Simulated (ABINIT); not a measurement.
# Quasiparticle gap of AlAs (F-43m) in ABINIT, part 2 of 3

How does a plane-wave GW calculation on AlAs (F-43m) run from the first input to the gap?

ABINIT 10.8.3; LDA and many-body steps on it, plane waves. Known limits of the many-body steps: not at the basis limit; exchange with frozen shells missing; no spin-orbit coupling; coarse k mesh.

So far. Step 2 (Ground state): The gap is indirect, with the least direct gap 0.48 eV higher.

## Step 3: Bands along the symmetry lines

Level of this step: DFT, LDA, plane waves, norm-conserving pseudopotentials (ABINIT).

Levels along a band path, at the cheap level, show where the edges lie and whether the meshes to come will hold them.

The input, run.abi:

```
acell 3*1.0 Angstrom
rprim 
  0.000000000000 2.830400000000 2.830400000000
  2.830400000000 0.000000000000 2.830400000000
  2.830400000000 2.830400000000 -0.000000000000
ntypat 2
znucl 13 33
natom 2
typat 1 2
xred 
  0.000000000000 0.000000000000 0.000000000000
  0.250000000000 0.250000000000 0.250000000000
pp_dirpath "pseudos"
pseudos "Al.upf, As.upf"
ecut 34
iscf -2
irdden 1
kptopt 0
nkpt 50
kpt 
  0.00000000 0.00000000 0.00000000
  -0.06250000 -0.06250000 0.00000000
  -0.12500000 -0.12500000 0.00000000
  -0.18750000 -0.18750000 0.00000000
  -0.25000000 -0.25000000 0.00000000
  -0.31250000 -0.31250000 0.00000000
  -0.37500000 -0.37500000 0.00000000
  -0.43750000 -0.43750000 0.00000000
  -0.50000000 -0.50000000 0.00000000
  -0.48437500 -0.48437500 0.03125000
  -0.46875000 -0.46875000 0.06250000
  -0.45312500 -0.45312500 0.09375000
  -0.43750000 -0.43750000 0.12500000
  -0.42187500 -0.42187500 0.15625000
  -0.40625000 -0.40625000 0.18750000
  -0.39062500 -0.39062500 0.21875000
  -0.37500000 -0.37500000 0.25000000
  -0.37500000 0.00000000 0.37500000
  -0.32812500 0.00000000 0.32812500
  -0.28125000 0.00000000 0.28125000
  -0.23437500 0.00000000 0.23437500
  -0.18750000 0.00000000 0.18750000
  -0.14062500 0.00000000 0.14062500
  -0.09375000 0.00000000 0.09375000
  -0.04687500 0.00000000 0.04687500
  0.00000000 0.00000000 0.00000000
  0.00000000 0.00000000 0.06250000
  0.00000000 0.00000000 0.12500000
  0.00000000 0.00000000 0.18750000
  0.00000000 0.00000000 0.25000000
  0.00000000 0.00000000 0.31250000
  0.00000000 0.00000000 0.37500000
  0.00000000 0.00000000 0.43750000
  -0.00000000 -0.00000000 0.50000000
  -0.06250000 -0.03125000 0.46875000
  -0.12500000 -0.06250000 0.43750000
  -0.18750000 -0.09375000 0.40625000
  -0.25000000 -0.12500000 0.37500000
  -0.31250000 -0.15625000 0.34375000
  -0.37500000 -0.18750000 0.31250000
  -0.43750000 -0.21875000 0.28125000
  -0.50000000 -0.25000000 0.25000000
  -0.50000000 -0.28125000 0.21875000
  -0.50000000 -0.31250000 0.18750000
  -0.50000000 -0.34375000 0.15625000
  -0.50000000 -0.37500000 0.12500000
  -0.50000000 -0.40625000 0.09375000
  -0.50000000 -0.43750000 0.06250000
  -0.50000000 -0.46875000 0.03125000
  -0.50000000 -0.50000000 0.00000000
istwfk *1
nband 16
nbdbuf 2
tolwfr 1e-08
nstep 40
prtwf 0
prtvol 0
indata_prefix "in"
outdata_prefix "out"
tmpdata_prefix "tmp"
```

The run is started by

```bash
$ OMP_NUM_THREADS=1 mpirun -n 4 abinit run.abi > log
```

Numbers of over 12 decimals in the logs are rounded to 6 here.

The program printed:

```text
.Version 10.8.3 of ABINIT. v10.8.2 released Aug 2026.

 Symmetries : space group F-4 3 m (#216); Bravais cF (face-center cubic)
[... echo of the input left out ...]
== DATASET  1 ==================================================================
-   mpi_nproc: 4, omp_nthreads: 1 (-1 if OMP is not activated)

--- !DatasetInfo
iteration_state: {dtset: 1, }
dimensions: {natom: 2, nkpt: 50, mband: 16, nsppol: 1, nspinor: 1, nspden: 1, mpw: 2922, }
cutoff_energies: {ecut:  34.0, pawecutdg:  -1.0, }
electrons: {nelect:   1.80000000E+01, charge:   0.00000000E+00, occopt:   1.00000000E+00, tsmear:   1.00000000E-02, }

 Real(R)+Recip(G) space primitive vectors, cartesian coordinates (Bohr,Bohr^-1):
 R(1)=  0.0000000  5.3486808  5.3486808  G(1)= -0.0934810  0.0934810  0.0934810
 R(2)=  5.3486808  0.0000000  5.3486808  G(2)=  0.0934810 -0.0934810  0.0934810
 R(3)=  5.3486808  5.3486808  0.0000000  G(3)=  0.0934810  0.0934810 -0.0934810
 Unit cell volume ucvol=  3.0603426E+02 bohr^3
 Angles (23,13,12)=  6.00000000E+01  6.00000000E+01  6.00000000E+01 degrees

 getcut: wavevector=  0.0000  0.0000  0.0000  ngfft=  40  40  40
         ecut(hartree)=     34.000   => boxcut(ratio)=   2.01462

--- Pseudopotential description ------------------------------------------------
- Al Generated using ONCVPSP code by D. R. Hamann
- 13.00000   3.00000  180309                  znucl, zion, pspdat
12 -1012 2 -1 1854                            pspcod,pspxc,lmax,lloc,mmax
     nproj     2     2     2
  pspatm : epsatm=    0.57439143
         --- l  ekb(1:nproj) -->
             0    5.725870    0.726131
             1    6.190420    0.914022
             2   -4.229503   -0.925599
 pspatm: atomic psp has been read  and splines computed

- As Generated using ONCVPSP code by D. R. Hamann
- 33.00000  15.00000  180309                  znucl, zion, pspdat
12 -1012 2 -1 1326                            pspcod,pspxc,lmax,lloc,mmax
     nproj     2     2     2
  pspatm : epsatm=   28.05037194
         --- l  ekb(1:nproj) -->
[...]
pspatm: atomic psp has been read  and splines computed

--------------------------------------------------------------------------------

================================================================================
 prteigrs : about to open file out_EIG
 Non-SCF case, kpt    1 (  0.00000  0.00000  0.00000), residuals and eigenvalues=
  3.22E-09  6.04E-09  8.55E-09  3.09E-09  7.31E-09  4.17E-09  3.65E-09  5.68E-09
  8.54E-09  5.61E-09  1.56E-09  4.35E-09  8.80E-09  4.19E-09  6.04E-09  8.06E-08
 -1.1354E+00 -1.1354E+00 -1.1354E+00 -1.1350E+00 -1.1350E+00 -3.0167E-01
  1.3630E-01  1.3630E-01  1.3630E-01  2.0372E-01  2.9299E-01  2.9299E-01
  2.9299E-01  4.5370E-01  4.7043E-01  4.7043E-01
 Non-SCF case, kpt    2 ( -0.06250 -0.06250  0.00000), residuals and eigenvalues=
  5.43E-09  1.70E-09  2.46E-09  3.48E-09  9.03E-09  8.42E-09  5.98E-09  2.49E-09
[...]
-1.1353E+00 -1.1352E+00 -1.1352E+00 -1.1349E+00 -1.1348E+00 -2.9978E-01
[...]
3.0116E-01  4.4600E-01  4.6555E-01  4.7299E-01
 Non-SCF case, kpt    3 ( -0.12500 -0.12500  0.00000), residuals and eigenvalues=
[...]
3.2256E-01  4.0723E-01  4.8063E-01  4.9496E-01
[...]
Non-SCF case, kpt   49 ( -0.50000 -0.46875  0.03125), residuals and eigenvalues=
[...]
Non-SCF case, kpt   50 ( -0.50000 -0.50000  0.00000), residuals and eigenvalues=
[...]
-1.1355E+00 -1.1355E+00 -1.1354E+00 -1.1350E+00 -1.1349E+00 -2.3025E-01
 -6.3729E-02  5.6456E-02  5.6456E-02  1.8594E-01  2.1763E-01  5.1103E-01
[...]
--- !ResultsGS
iteration_state: {dtset: 1, }
comment   : Summary of ground state results
lattice_vectors:
- [  0.0000000,   5.3486808,   5.3486808, ]
- [  5.3486808,   0.0000000,   5.3486808, ]
- [  5.3486808,   5.3486808,  -0.0000000, ]
lattice_lengths: [   7.56418,    7.56418,    7.56418, ]
lattice_angles: [ 60.000,  60.000,  60.000, ] # degrees, (23, 13, 12)
lattice_volume:   3.0603426E+02
convergence: {deltae:  0.000E+00, res2:  0.000E+00, residm:  9.986E-09, diffor:  0.000E+00, }
etotal    :  -1.08364152E+02
entropy   :   0.00000000E+00
fermie    :   1.36295806E-01
cartesian_stress_tensor: null
pressure_GPa: null
xred      :
- [  0.0000E+00,   0.0000E+00,   0.0000E+00, Al]
- [  2.5000E-01,   2.5000E-01,   2.5000E-01, As]
cartesian_forces: null
force_length_stats: {min: null, max: null, mean: null, }

 Integrated electronic density in atomic spheres:
 ------------------------------------------------
 Atom  Sphere_radius  Integrated_density
[...]
================================================================================

 ----iterations are completed or convergence reached----

 Mean square residual over all n,k,spin=   52.727E-10; max=  99.863E-10
 reduced coordinates (array xred) for    2 atoms
       0.000000000000      0.000000000000      0.000000000000
       0.250000000000      0.250000000000      0.250000000000

 cartesian coordinates (angstrom) at end:
    1      0.000000     0.000000     0.000000
    2      1.415200     1.415200     1.415200
 length scales=  1.889726125908  1.889726125908  1.889726125908 bohr
              =  1.000000000000  1.000000000000  1.000000000000 angstroms
 prteigrs : about to open file out_EIG
 Eigenvalues (hartree) for nkpt=  50  k points:
 kpt#   1, nband= 16, wtk=  1.00000, kpt=  0.0000  0.0000  0.0000 (reduced coord)
[...]
kpt#   2, nband= 16, wtk=  1.00000, kpt= -0.0625 -0.0625  0.0000 (reduced coord)
[...]
kpt#   3, nband= 16, wtk=  1.00000, kpt= -0.1250 -0.1250  0.0000 (reduced coord)
[...]
kpt#  49, nband= 16, wtk=  1.00000, kpt= -0.5000 -0.4687  0.0313 (reduced coord)
[...]
kpt#  50, nband= 16, wtk=  1.00000, kpt= -0.5000 -0.5000  0.0000 (reduced coord)
  -1.13550   -1.13550   -1.13537   -1.13503   -1.13487   -0.23025   -0.06373    0.05646
   0.05646    0.18594    0.21763    0.51103    0.51103    0.56045    0.60131    0.60369

== END DATASET(S) ==============================================================
================================================================================

 -outvars: echo values of variables after computation  --------
            nband          16
             nkpt          50
          spgroup         216
 [... the other variables as echoed above ...]

 Calculation completed.
```

Wall time 11 s (4 MPI ranks of Arm Neoverse V2, shared host); peak memory 0.28 GiB; 42 s of CPU time.

Numbers from this step:

```yaml
gap: 1.351 eV
k_of_the_valence_top: 0, 0, 0
k_of_the_conduction_bottom: -0.5, -0.5, 0
least_direct_gap: 1.835 eV
```

The gap is 1.351 eV, as in the run before at this level.

The electronic bands at the labelled points (eV, zero at the top of the highest filled band):

| point | band 6 | band 7 | band 8 | band 9 | band 10 | band 11 | band 12 | band 13 |
| --- | --- | --- | --- | --- | --- | --- | --- | --- |
| Γ | -11.92 | 0.00 | 0.00 | 0.00 | 1.83 | 4.26 | 4.26 | 4.26 |
| X | -9.97 | -5.44 | -2.17 | -2.17 | 1.35 | 2.21 | 10.20 | 10.20 |
| U | -10.00 | -5.19 | -3.43 | -1.80 | 2.16 | 4.90 | 8.12 | 8.20 |
| jump to K | -10.00 | -5.19 | -3.43 | -1.80 | 2.16 | 4.90 | 8.12 | 8.20 |
| Γ | -11.92 | 0.00 | 0.00 | 0.00 | 1.83 | 4.26 | 4.26 | 4.26 |
| L | -10.51 | -5.59 | -0.82 | -0.82 | 2.01 | 4.66 | 4.66 | 7.60 |
| W | -9.94 | -5.10 | -3.19 | -2.84 | 4.26 | 5.57 | 5.62 | 6.00 |
| X | -9.97 | -5.44 | -2.17 | -2.17 | 1.35 | 2.21 | 10.20 | 10.20 |

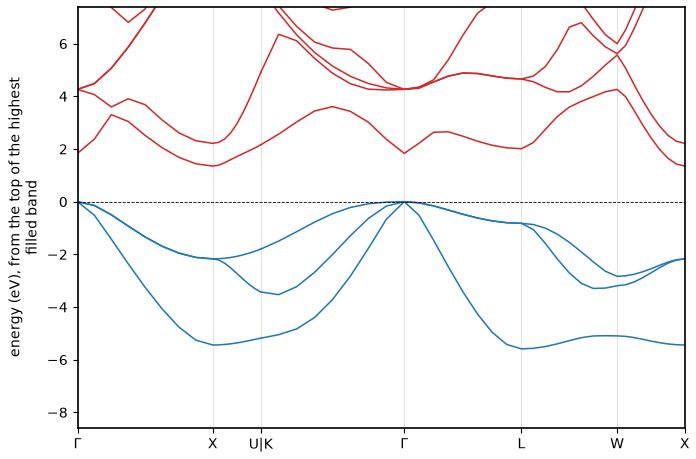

Electronic bands along the path; lines of filled and empty bands in two colours.

## Step 4: Empty states on the mesh, 4×4×4 mesh, 43 bands

The sums over transitions need many empty states on a uniform mesh; this step solves for them.

The input, run.abi:

```
acell 3*1.0 Angstrom
rprim 
  0.000000000000 2.830400000000 2.830400000000
  2.830400000000 0.000000000000 2.830400000000
  2.830400000000 2.830400000000 -0.000000000000
ntypat 2
znucl 13 33
natom 2
typat 1 2
xred 
  0.000000000000 0.000000000000 0.000000000000
  0.250000000000 0.250000000000 0.250000000000
pp_dirpath "pseudos"
pseudos "Al.upf, As.upf"
ecut 34
ngkpt 4 4 4
nshiftk 1
shiftk 0 0 0
kptopt 1
chksymbreak 0
iscf -2
irdden 1
istwfk *1
nband 43
nbdbuf 4
tolwfr 1e-09
nstep 60
prtvol 0
indata_prefix "in"
outdata_prefix "out"
tmpdata_prefix "tmp"
```

The program printed:

```text
.Version 10.8.3 of ABINIT. v10.8.2 released Aug 2026.

 Symmetries : space group F-4 3 m (#216); Bravais cF (face-center cubic)
[... echo of the input left out ...]
== DATASET  1 ==================================================================
-   mpi_nproc: 4, omp_nthreads: 1 (-1 if OMP is not activated)

--- !DatasetInfo
iteration_state: {dtset: 1, }
dimensions: {natom: 2, nkpt: 8, mband: 43, nsppol: 1, nspinor: 1, nspden: 1, mpw: 2914, }
cutoff_energies: {ecut:  34.0, pawecutdg:  -1.0, }
electrons: {nelect:   1.80000000E+01, charge:   0.00000000E+00, occopt:   1.00000000E+00, tsmear:   1.00000000E-02, }

 Real(R)+Recip(G) space primitive vectors, cartesian coordinates (Bohr,Bohr^-1):
 R(1)=  0.0000000  5.3486808  5.3486808  G(1)= -0.0934810  0.0934810  0.0934810
 R(2)=  5.3486808  0.0000000  5.3486808  G(2)=  0.0934810 -0.0934810  0.0934810
 R(3)=  5.3486808  5.3486808  0.0000000  G(3)=  0.0934810  0.0934810 -0.0934810
 Unit cell volume ucvol=  3.0603426E+02 bohr^3
 Angles (23,13,12)=  6.00000000E+01  6.00000000E+01  6.00000000E+01 degrees

 getcut: wavevector=  0.0000  0.0000  0.0000  ngfft=  40  40  40
         ecut(hartree)=     34.000   => boxcut(ratio)=   2.01462

--- Pseudopotential description ------------------------------------------------
- Al Generated using ONCVPSP code by D. R. Hamann
- 13.00000   3.00000  180309                  znucl, zion, pspdat
12 -1012 2 -1 1854                            pspcod,pspxc,lmax,lloc,mmax
     nproj     2     2     2
  pspatm : epsatm=    0.57439143
         --- l  ekb(1:nproj) -->
             0    5.725870    0.726131
             1    6.190420    0.914022
             2   -4.229503   -0.925599
 pspatm: atomic psp has been read  and splines computed

- As Generated using ONCVPSP code by D. R. Hamann
- 33.00000  15.00000  180309                  znucl, zion, pspdat
12 -1012 2 -1 1326                            pspcod,pspxc,lmax,lloc,mmax
     nproj     2     2     2
  pspatm : epsatm=   28.05037194
         --- l  ekb(1:nproj) -->
[...]
pspatm: atomic psp has been read  and splines computed

--------------------------------------------------------------------------------

================================================================================
 prteigrs : about to open file out_EIG
 Non-SCF case, kpt    1 (  0.00000  0.00000  0.00000), residuals and eigenvalues=
  3.60E-10  4.42E-10  4.77E-10  7.57E-10  7.17E-10  2.20E-10  1.58E-10  4.40E-10
  9.11E-10  8.01E-10  1.42E-10  2.33E-10  4.74E-10  5.35E-10  3.83E-10  8.24E-10
  1.20E-10  3.22E-10  8.52E-10  1.65E-10  2.09E-10  3.71E-10  4.72E-10  4.01E-10
[...]
-1.1354E+00 -1.1354E+00 -1.1354E+00 -1.1350E+00 -1.1350E+00 -3.0167E-01
  1.3630E-01  1.3630E-01  1.3630E-01  2.0372E-01  2.9299E-01  2.9299E-01
  2.9299E-01  4.5370E-01  4.7043E-01  4.7043E-01  5.5365E-01  5.5365E-01
  5.5365E-01  6.7473E-01  1.0027E+00  1.0027E+00  1.0027E+00  1.0785E+00
  1.0785E+00  1.0848E+00  1.0848E+00  1.0848E+00  1.1518E+00  1.1518E+00
  1.1518E+00  1.4412E+00  1.4671E+00  1.4671E+00  1.4671E+00  1.5360E+00
  1.5360E+00  1.6188E+00  1.6188E+00  1.6188E+00  1.6326E+00  1.6327E+00
  1.6399E+00
 prteigrs : prtvol=0 or 1, do not print more k-points.

--- !ResultsGS
iteration_state: {dtset: 1, }
comment   : Summary of ground state results
lattice_vectors:
- [  0.0000000,   5.3486808,   5.3486808, ]
- [  5.3486808,   0.0000000,   5.3486808, ]
- [  5.3486808,   5.3486808,  -0.0000000, ]
lattice_lengths: [   7.56418,    7.56418,    7.56418, ]
lattice_angles: [ 60.000,  60.000,  60.000, ] # degrees, (23, 13, 12)
lattice_volume:   3.0603426E+02
convergence: {deltae:  0.000E+00, res2:  0.000E+00, residm:  9.996E-10, diffor:  0.000E+00, }
etotal    :  -1.08364152E+02
entropy   :   0.00000000E+00
fermie    :   1.36295806E-01
cartesian_stress_tensor: null
pressure_GPa: null
xred      :
- [  0.0000E+00,   0.0000E+00,   0.0000E+00, Al]
- [  2.5000E-01,   2.5000E-01,   2.5000E-01, As]
cartesian_forces: null
force_length_stats: {min: null, max: null, mean: null, }

 Integrated electronic density in atomic spheres:
 ------------------------------------------------
 Atom  Sphere_radius  Integrated_density
[...]
================================================================================

 ----iterations are completed or convergence reached----

 Mean square residual over all n,k,spin=   48.900E-11; max=  99.963E-11
 reduced coordinates (array xred) for    2 atoms
[...]
0.250000000000      0.250000000000      0.250000000000

 cartesian coordinates (angstrom) at end:
    1      0.000000     0.000000     0.000000
    2      1.415200     1.415200     1.415200
 length scales=  1.889726125908  1.889726125908  1.889726125908 bohr
              =  1.000000000000  1.000000000000  1.000000000000 angstroms
 prteigrs : about to open file out_EIG
 Eigenvalues (hartree) for nkpt=   8  k points:
 kpt#   1, nband= 43, wtk=  0.01563, kpt=  0.0000  0.0000  0.0000 (reduced coord)
[...]
1.07847    1.08481    1.08481    1.08481    1.15177    1.15177    1.15177    1.44122
   1.46708    1.46708    1.46708    1.53602    1.53602    1.61876    1.61876    1.61876
   1.63259    1.63268    1.63986
 prteigrs : prtvol=0 or 1, do not print more k-points.

== END DATASET(S) ==============================================================
================================================================================

 -outvars: echo values of variables after computation  --------
            nband          43
             nkpt           8
          spgroup         216
 [... the other variables as echoed above ...]

 Calculation completed.
```

Elapsed: 9.2 s, on 4 MPI ranks; peak memory 0.27 GiB.

This step gave:

```yaml
gap: 1.351 eV
k_of_the_valence_top: 0, 0, 0
k_of_the_conduction_bottom: 0.5, 0.5, 0
least_direct_gap: 1.835 eV
k_points_computed: 8
lowest_point_of_the_top_converged_band_above_the_valence_top: 35.02 eV
```

On this mesh the gap is 1.351 eV.

## Step 5: Screening, 4×4×4 mesh, 39 bands, screening to 106.1 eV

The RPA dielectric matrix is built and inverted for each q.

This step: RPA screening on LDA, plane waves, norm-conserving pseudopotentials.

Changes to run.abi since step 4:

```diff
@@ -20,10 +20,11 @@
 chksymbreak 0
-iscf -2
-irdden 1
 istwfk *1
-nband 43
-nbdbuf 4
-tolwfr 1e-09
-nstep 60
-prtvol 0
+occopt 1
+irdwfk 1
+optdriver 3
+nband 39
+ecuteps 3.9
+inclvkb 2
+awtr 1
+symchi 1
 indata_prefix "in"
```

The program printed:

```text
.Version 10.8.3 of ABINIT. v10.8.2 released Aug 2026.

 Symmetries : space group F-4 3 m (#216); Bravais cF (face-center cubic)
[... echo of the input left out ...]
== DATASET  1 ==================================================================
-   mpi_nproc: 4, omp_nthreads: 1 (-1 if OMP is not activated)

--- !DatasetInfo
iteration_state: {dtset: 1, }
dimensions: {natom: 2, nkpt: 8, mband: 39, nsppol: 1, nspinor: 1, nspden: 1, mpw: 2914, }
cutoff_energies: {ecut:  34.0, pawecutdg:  -1.0, }
electrons: {nelect:   1.80000000E+01, charge:   0.00000000E+00, occopt:   1.00000000E+00, tsmear:   1.00000000E-02, }

 SCREENING: Calculation of the susceptibility and dielectric matrices

 Based on a program developped by R.W. Godby, V. Olevano, G. Onida, and L. Reining.
 Incorporated in ABINIT by V. Olevano, G.-M. Rignanese, and M. Torrent.
.Using double precision arithmetic ; gwpc =  8

[... cell and pseudopotentials left out ...]
--------------------------------------------------------------------------------

 ==== K-mesh for the wavefunctions ====
 Number of points in the irreducible wedge :     8
[... list of points left out ...]
 Together with 24 symmetry operations and time-reversal symmetry
 yields    64 points in the full Brillouin Zone.

 ==== Q-mesh for the screening function ====
 Number of points in the irreducible wedge :     8
[... list of points left out ...]
 Together with 24 symmetry operations and time-reversal symmetry
 yields    64 points in the full Brillouin Zone.

 setmesh: FFT mesh size selected  =    27x   27x   27
          total number of points  =        19683

 vcoul_init : cutoff-mode = AUXILIARY_FUNCTION
 q-points for optical limit:   1
     1)      0.000010    0.000020    0.000030

- screening: taking advantage of time-reversal symmetry
- Maximum band index for partially occupied states nbvw = 9
- Remaining bands to be divided among processors   nbcw = 30
- Number of bands treated by each node ~7

 Number of electrons calculated from density =   18.0000; Expected =   18.0000
 average of density, n =  0.058817
 r_s =    1.5952
 omega_plasma =   23.3941 [eV]

 calculating chi0 at frequencies [eV] :
  1    0.000000E+00    0.000000E+00
  2    0.000000E+00    2.339413E+01

--------------------------------------------------------------------------------
  q-point number  1        q = ( 0.000000, 0.000000, 0.000000) [r.l.u.]
--------------------------------------------------------------------------------
[... chi0 elements left out ...]
 For q-point:  0.000010 0.000020 0.000030
  dielectric constant =  15.7611
  dielectric constant without local fields =  17.6744

  Average fulfillment of the sum rule on Im[epsilon] for q-point    1 :     37.88  [%]
[... wings left out ...]
  q-point number  2        q = ( 0.250000, 0.000000, 0.000000) [r.l.u.]
--------------------------------------------------------------------------------
[... chi0 elements left out ...]
  Average fulfillment of the sum rule on Im[epsilon] for q-point    2 :     48.60  [%]

 [... 6 further q-points ...]
```

Run time: 5.9 s. Hardware: 4 MPI ranks; peak memory 0.48 GiB.

Numbers from this step:

- ε∞ with local fields, on this mesh, along the program's q direction: 15.76
- the same without local fields: 17.67
- plasma frequency: 23.39 eV
- plane waves in the screening matrix: 113

Local fields lower ε∞ by 11 %. On a Γ-centred mesh this coarse the value itself is usually too large, while a short band sum pulls it down.

[end of part 2 of 3]

[Paths, hosts, dates, memory and timing lines, banners, echoed tables and standing remarks are left out of the program output.]

[Logs are printed without paths, hosts, clocks, repeated set-up lines and the standing remarks that a program may print on its own settings, such as how far it seeks lower states.]

[Runs of the session that timed out or met a known fault of the program may be left out.]

[Hosts, paths, dates, database ids (printed as entryN), source tags and the programs' standing remarks are cut or masked in the printed files.]

[G0W0 gaps are taken among the corrected bands and points alone; a level outside them can change the order at an edge.]

[Where the unnamed code stands beside ABINIT at settings called matched, ABINIT's density can come from a denser mesh and the files from another edition; pairs whose starting gaps differed by over 0.03 eV were left out, so agreement reads better than it is.]
